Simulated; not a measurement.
**Zn$_{2}$CSe$_{2}$O: single-point calculation**

The run: single-point calculation of Zn$_{2}$CSe$_{2}$O (slab, 6 atoms in the cell). Method and program: DFT PBE+D3(BJ), scalar-relativistic, plane waves, PAW, PAW set soft_1, no spin polarisation.

The structure derives from an entry of the Crystallography Open Database. Figures and captions count atoms from 1; the log counts them from 0 in places.

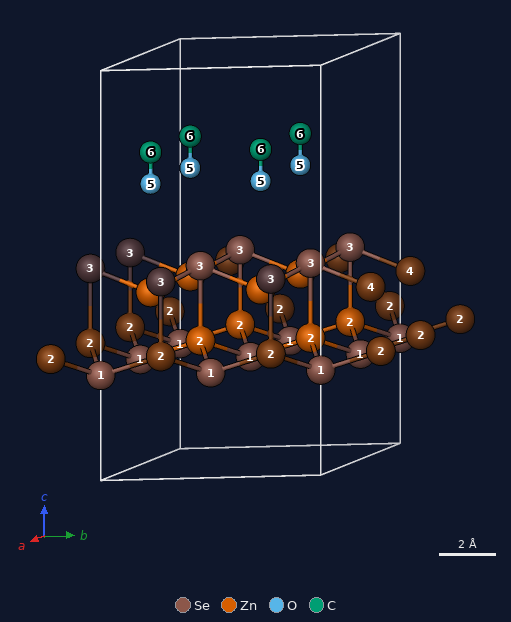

The input geometry (ball-and-stick view of the 2 × 2 repeat of the cell, with the vacuum cut short, seen slightly off an axis; neighbours outside the cell are drawn fainter; atoms are numbered from 1 in the order of the input). An atom can appear more than once, as a periodic image.

Key numbers

| quantity | value |
| --- | --- |
| outcome | converged |
| electrons treated | 66 |
| free energy | −18395.9008 eV |
| work function, top face | 4.72 eV |
| work function, bottom face | 5.49 eV |
| Fermi energy | −0.509 eV |
| gap on the k-point mesh | 1.36 eV |
| work function (upper face) | 4.72 eV |
| largest force (length of the vector) | 1.538 eV/Å |
| hardware | 1 thread of Arm Neoverse V2, 24 GiB of memory available, shared host |
| wall time | 16 s |
| peak memory | 0.49 GiB |

Input
```yaml
crystal:
  lattice:
    - [3.9986843328, 0.0, 0.0]
    - [-1.9993421664, 3.4629622139, 0.0]
    - [0.0, 0.0, 21.8791247452]
  atoms:
    - { symbol: Se, position: [0.0, 0.0, 0.1828226699] }
    - { symbol: Zn, position: [0.3333333333, 0.6666666667, 0.2201289164] }
    - { symbol: Se, position: [0.3333333333, 0.6666666667, 0.3441236719] }
    - { symbol: Zn, position: [0.6666666667, 0.3333333333, 0.3104263647] }
    - { symbol: O, position: [0.6666666667, 1.3333333333, 0.4903818078] }
    - { symbol: C, position: [0.6666666667, 1.3333333333, 0.5429433254] }
basis:
  ecutwfc: 420
kpoints:
  mp_grid: { grid: [9, 9, 1] }
hamiltonian:
  xc: pbe
  pseudopotentials: { kind: paw, paw: { folder: soft_1 } }
  dispersion: d3bj
scf:
  occupations: { method: gaussian, width: 0.05 }
output:
  forces: true
  eigenvalues: true
efield:
  axis: 3
  dipole_correction: true
  ramp_width: 0.04
```

Command:
```bash
dft run input.yaml --threads 1 --pin off --max-ram 3072MiB --backend cpu --events-out ev --progress --plain --runs-dir out
```

What the program printed
```
Engine: dft, aarch64-unknown-linux-gnu
Pseudopotentials: kind: paw
Pseudopotential: Se, paw, valence charge 16, recommended cutoff 420 eV (normal), [file]
Pseudopotential: Zn, paw, valence charge 12, recommended cutoff 420 eV (normal), [file]
Pseudopotential: O, paw, valence charge 6, recommended cutoff 420 eV (normal), [file]
Pseudopotential: C, paw, valence charge 4, recommended cutoff 420 eV (normal), [file]
Functional definition: PBE
  parameter kappa = 0.804
  parameter beta = 0.06672455060314922
  exchange = pbe_x(kappa = kappa, mu = beta*pi^2/3)
  correlation = pbe_c(beta = beta)
Crystal: 6 atoms, lattice volume = 302.967 Å³
Basis set: ecut = 420 eV, 5977 PW (Γ), exchange–correlation on 54×54×300 points (8 copies of the dense FFT grid, shifted against one another)
Bands: 40, of which v1, the nominal top of the filled ones, is band 33 counted from 1 (32 counted from 0)
Symmetry: 6 space group operations
Space group: P3m1 (ITA 156), of the structure as read, at distance tolerance 6.7e-5 Å
k-points: 12 of 81 (time reversal used)
Non-local potential: Se, projectors of the file, l = 0: 2, l = 1: 2, l = 2: 3, l = 3: 1
Non-local potential: Zn, projectors of the file, l = 0: 2, l = 1: 2, l = 2: 3, l = 3: 1
Non-local potential: O, projectors of the file, l = 0: 2, l = 1: 2, l = 2: 1
Non-local potential: C, projectors of the file, l = 0: 2, l = 1: 2, l = 2: 1
PAW form: soft (Blöchl's): semilocal exchange-correlation on the pseudo side does not see the compensation charge
PAW one-centre angular grid: Se, 590 points (default); XC on 64 Gauss nodes
PAW one-centre angular grid: Zn, 590 points (default); XC on 64 Gauss nodes
PAW one-centre angular grid: O, 110 points (default); XC on 64 Gauss nodes
PAW one-centre angular grid: C, 110 points (default); XC on 64 Gauss nodes
Initial wavefunctions: pseudopotential atomic-orbital guess
Functional: x = pbe(κ = 0.804, μ = 0.2195149727645171), c = pbe(β = 0.06672455060314922)
SCF iter   1: F=—  HF=-18397.437959 eV  |F-HF|=—  |Δ(HF+E_count)|=         —  Δρ=4.07e-2  dr2=5.36e0  ethr=3.10e-3  p=0.000 e·Å  D=4.13e-7 V/Å  ΔV_dip=-0.00 eV  dr2_dipole=1.20e-1  V_vac-E_F(+/−)=5.17/5.17 eV  ⟨swp⟩=9.2  Hψ=2299  notcnv=0
efield: sawtooth ramp at fractional position 0.8429 (placed from the atoms, in the widest stretch of the axis that holds none; the zero of the levels goes with the place), width 0.0400; the density the first Hamiltonian is built on has a dipole p = 0.000 e·Å; the dipole correction subtracts the counter field D = 4.13e-7 V/Å, which shifts the + side's vacuum level by -0.00 eV against the − side's; the planar-averaged density in the ramp window peaks in size at 9.7e-6 e/Å³
preconditioner: auto → Resta (q_TF=auto, 2.116 Å⁻¹)  ε∞=3.2  [insulator: Δε(μ)=2.184 eV  Ē_g=9.546 eV  σ=0.050 eV  W_gap=1.00  n_scr=56 (ndim 8)  ℏωp=14.2 eV  f_vac=0.558  D(μ)=0.00/eV (n_scr^D=0)  ε∞_Penn≈3.2  vacuum switching on, ρ_ref=6.6e-3 e/Å³]
SCF iter   2: F=—  HF=-18396.165900 eV  |F-HF|=—  |Δ(HF+E_count)|=    1.27e0  Δρ=2.21e-2  dr2=9.57e-1  ethr=3.10e-3  p=0.112 e·Å  D=6.71e-2 V/Å  ΔV_dip=-1.47 eV  dr2_dipole=2.79e-2  V_vac-E_F(+/−)=4.32/5.79 eV  ⟨swp⟩=3.0  Hψ=956  notcnv=0  defer=31
SCF iter   3: F=—  HF=-18395.967553 eV  |F-HF|=—  |Δ(HF+E_count)|=   1.98e-1  Δρ=1.06e-2  dr2=3.12e-1  ethr=1.45e-3  p=0.050 e·Å  D=3.01e-2 V/Å  ΔV_dip=-0.66 eV  dr2_dipole=5.57e-3  V_vac-E_F(+/−)=4.92/5.58 eV  ⟨swp⟩=2.2  Hψ=910  notcnv=0  defer=29
SCF iter   4: F=—  HF=-18395.901377 eV  |F-HF|=—  |Δ(HF+E_count)|=   6.62e-2  Δρ=3.54e-3  dr2=2.29e-2  ethr=4.72e-4  p=0.065 e·Å  D=3.88e-2 V/Å  ΔV_dip=-0.85 eV  dr2_dipole=6.31e-5  V_vac-E_F(+/−)=4.70/5.54 eV  ⟨swp⟩=2.0  Hψ=823  notcnv=0  defer=29
SCF iter   5: F=—  HF=-18395.901257 eV  |F-HF|=—  |Δ(HF+E_count)|=   1.20e-4  Δρ=1.83e-3  dr2=7.01e-3  ethr=3.46e-5  p=0.062 e·Å  D=3.72e-2 V/Å  ΔV_dip=-0.81 eV  dr2_dipole=3.94e-5  V_vac-E_F(+/−)=4.72/5.53 eV  ⟨swp⟩=2.0  Hψ=866  notcnv=0  defer=29
SCF iter   6: F=—  HF=-18395.900600 eV  |F-HF|=—  |Δ(HF+E_count)|=   6.57e-4  Δρ=3.43e-4  dr2=3.35e-4  ethr=1.06e-5  p=0.060 e·Å  D=3.60e-2 V/Å  ΔV_dip=-0.79 eV  dr2_dipole=1.78e-6  V_vac-E_F(+/−)=4.71/5.50 eV  ⟨swp⟩=2.0  Hψ=691  notcnv=0  defer=29
SCF iter   7: F=—  HF=-18395.900704 eV  |F-HF|=—  |Δ(HF+E_count)|=   1.04e-4  Δρ=1.43e-4  dr2=5.53e-5  ethr=5.08e-7  p=0.059 e·Å  D=3.54e-2 V/Å  ΔV_dip=-0.78 eV  dr2_dipole=1.08e-8  V_vac-E_F(+/−)=4.72/5.49 eV  ⟨swp⟩=2.0  Hψ=709  notcnv=0  defer=29
SCF iter   8: F=—  HF=-18395.900765 eV  |F-HF|=—  |Δ(HF+E_count)|=   6.04e-5  Δρ=7.21e-5  dr2=1.44e-5  ethr=8.37e-8  p=0.059 e·Å  D=3.53e-2 V/Å  ΔV_dip=-0.77 eV  dr2_dipole=1.80e-6  V_vac-E_F(+/−)=4.72/5.49 eV  ⟨swp⟩=2.1  Hψ=686  notcnv=0  defer=29
SCF iter   9: F=—  HF=-18395.900768 eV  |F-HF|=—  |Δ(HF+E_count)|=   3.44e-6  Δρ=3.27e-5  dr2=4.25e-6  ethr=2.18e-8  p=0.059 e·Å  D=3.50e-2 V/Å  ΔV_dip=-0.77 eV  dr2_dipole=5.00e-7  V_vac-E_F(+/−)=4.72/5.49 eV  ⟨swp⟩=2.0  Hψ=679  notcnv=0  defer=29
SCF iter  10: F=—  HF=-18395.900768 eV  |F-HF|=—  |Δ(HF+E_count)|=   1.81e-7  Δρ=7.68e-6  dr2=2.62e-7  ethr=6.44e-9  p=0.059 e·Å  D=3.50e-2 V/Å  ΔV_dip=-0.77 eV  dr2_dipole=4.43e-9  V_vac-E_F(+/−)=4.72/5.49 eV  ⟨swp⟩=2.0  Hψ=813  notcnv=0  defer=29
SCF iter  11: F=-18395.900768 eV  HF=-18395.900768 eV  |F-HF|=1.15e-8  |Δ(HF+E_count)|=   9.25e-8  Δρ=3.87e-6  dr2=5.34e-8  ethr=1.52e-10  p=0.059 e·Å  D=3.51e-2 V/Å  ΔV_dip=-0.77 eV  dr2_dipole=4.89e-9  V_vac-E_F(+/−)=4.72/5.49 eV  ⟨swp⟩=14.7  Hψ=2541  notcnv=0
SCF 1 converged in 11 iterations: F = -18395.900768 eV  dr2 = 5.34e-8
  greatest PAW one-centre occupation: 1.000 electrons in one spin orbital (limit 2), on the Se atom at site 2 (counted from 0), in its partial waves of l = 2
```

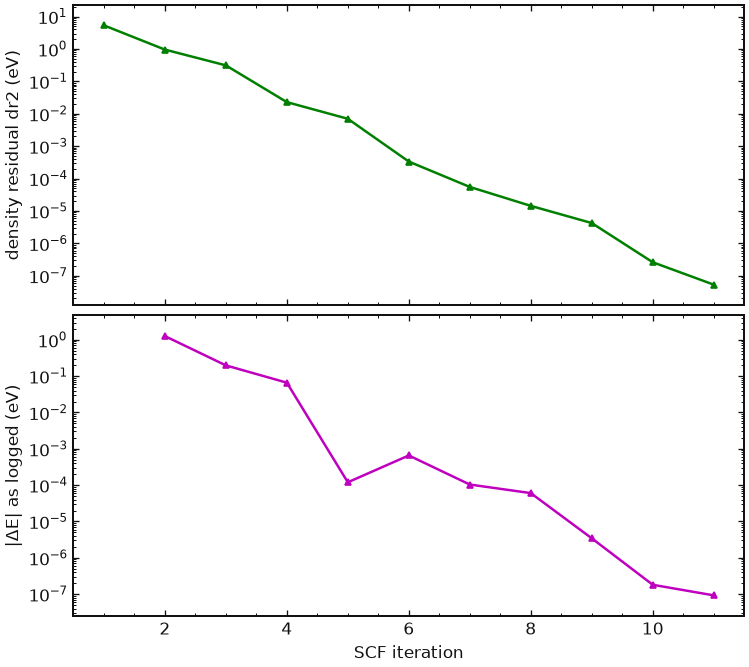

Convergence of the self-consistent field: density residual dr2 and size of the energy change against the SCF iteration. The residual falls at every step.

```
SCF converged after 11 iterations
Free energy (F): -18395.900768 eV
Harris-Foulkes:  -18395.900768 eV  (|F-HF|=1.15e-8)
Internal energy: -18395.900768 eV  (E = F + TS)
E sigma→0 (E₀):  -18395.900768 eV
Fermi energy:    -0.509226 eV
Dipole field:    D = 0.034974 V/Å  (p = 0.058558 e·Å, saw-weighted, corrected)
Work function:   Φ+ = 4.7208 eV   Φ− = 5.4860 eV
Levels:          The Fermi level and band energies are counted from a zero that moves with the ramp; work functions are not
--- Per-component energies (eV) ---
  E_band       = -1332.729814
  E_kinetic    = 757.188340
  E_local      = -52435.663323  (includes V_loc(G=0)·N_el)
  E_nonlocal   = 1010.979600
  E_hartree    = 25511.213442
  E_xc         = -439.566412
  E_vxc        = -423.507440  (∫ρ·V_xc dr)
  E_paw        = -8318.014488  (= ΣΔE_a)
  E_vpaw       = -1267.245638  (= ΣTr[D̂ρ^β])
  E_aug_tail   = -0.000490  (compensation charges beyond the density's cutoff)
  E_efield     = 0.001024  (sawtooth field / dipole correction)
  E_vefield    = 3.092280  (∫n·V_field dr)
  E_ewald      = 15519.043661
  E_disp       = -1.082122  (pairwise vdW)
  E_smearing   = -0.000000  (= −TS)
  E_closure    = -0.000000  (closes the sum)
  Σ components = -18395.900768   (vs F -18395.900768, Δ=0.00e0)
--- Forces (eV/Å), atoms counted from 1 ---
  atom   1  Se     0.00000000    -0.00000000     0.27412096
  atom   2  Zn     0.00000000     0.00000000    -0.26861889
  atom   3  Se     0.00000000    -0.00000000     0.00087884
  atom   4  Zn     0.00000000     0.00000000     0.02197690
  atom   5  O      0.00000000    -0.00000000     1.51016921
  atom   6  C     -0.00000000     0.00000000    -1.53844002
  max |Σ_I F_I| component: 8.70e-5 eV/Å
--- Band table (eV; the first three rows and the last of 12) ---
  k-point 0: bands = ["-48.6032", "-48.6032", "-48.5839", "-48.5839", "-48.5806", "-47.6637", "-47.6637", "-47.6206", "-47.6206", "-47.6077", "-25.4470", "-14.6714", "-13.4909", "-10.5937", "-8.4638", "-8.4638", "-8.1712", "-8.1702", "-8.1702", "-7.9145", "-7.9145", "-7.6240", "-7.6240", "-7.4268", "-7.3403", "-7.3403", "-5.8188", "-5.6543", "-2.1948", "-2.1948", "-2.0941", "-1.1879", "-1.1879", "0.1681", "1.1109", "1.9340", "1.9340", "3.6695", "3.9317", "4.1492"]
  k-point 1: bands = ["-48.6033", "-48.6032", "-48.5839", "-48.5839", "-48.5806", "-47.6637", "-47.6636", "-47.6206", "-47.6206", "-47.6077", "-25.4448", "-14.6058", "-13.4311", "-10.5859", "-8.4617", "-8.4439", "-8.2056", "-8.1685", "-8.1288", "-7.9596", "-7.9232", "-7.6401", "-7.6105", "-7.4216", "-7.3517", "-7.3411", "-5.7411", "-5.5794", "-3.0220", "-2.3895", "-2.0923", "-1.8826", "-1.3375", "0.8012", "1.7454", "1.7836", "1.9097", "3.5509", "3.8863", "4.0937"]
  k-point 2: bands = ["-48.6033", "-48.6031", "-48.5839", "-48.5839", "-48.5805", "-47.6637", "-47.6636", "-47.6207", "-47.6206", "-47.6076", "-25.4392", "-14.4313", "-13.2723", "-10.5665", "-8.4417", "-8.3937", "-8.2264", "-8.1624", "-8.1021", "-8.0658", "-7.9451", "-7.6450", "-7.5757", "-7.4127", "-7.3681", "-7.3416", "-5.5889", "-5.4360", "-4.3208", "-3.0122", "-2.8270", "-1.9864", "-1.6785", "1.1734", "1.4456", "1.8494", "2.2694", "3.1356", "4.1867", "4.5569"]
  k-point 11: bands = ["-48.6032", "-48.6031", "-48.5840", "-48.5839", "-48.5804", "-47.6636", "-47.6635", "-47.6207", "-47.6207", "-47.6075", "-25.4259", "-13.9613", "-12.8378", "-10.5207", "-8.3204", "-8.2697", "-8.2073", "-8.1526", "-8.1512", "-8.1430", "-7.8574", "-7.6282", "-7.4457", "-7.4240", "-7.3603", "-7.1250", "-6.4352", "-5.5893", "-5.2834", "-4.8424", "-3.9136", "-3.0832", "-1.8916", "1.0575", "1.1729", "1.1768", "2.8078", "4.2434", "5.2011", "6.1155"]
```

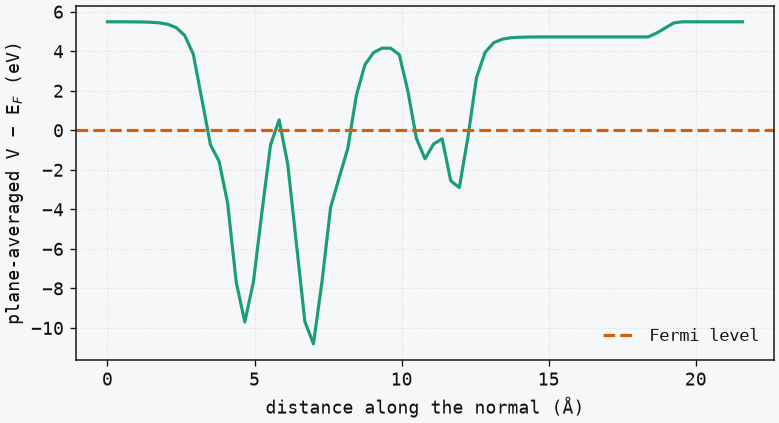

Plane average of the electrostatic potential energy of an electron across the cell, from the Fermi level. The vacuum level lies 4.72 eV above the Fermi level on the upper side and 5.49 eV on the lower.

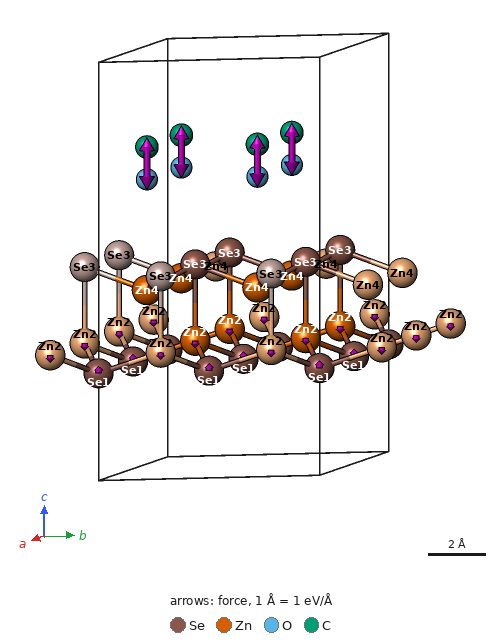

Forces on the atoms as pink arrows (ball-and-stick view of the 2 × 2 repeat of the cell, with the vacuum cut short, seen slightly off an axis; neighbours outside the cell are drawn fainter; atoms are numbered from 1 in the order of the input); the smallest are left out. The largest act on C6 (1.54 eV/Å); O5 (1.51 eV/Å). The geometry is not a stationary point of this energy.
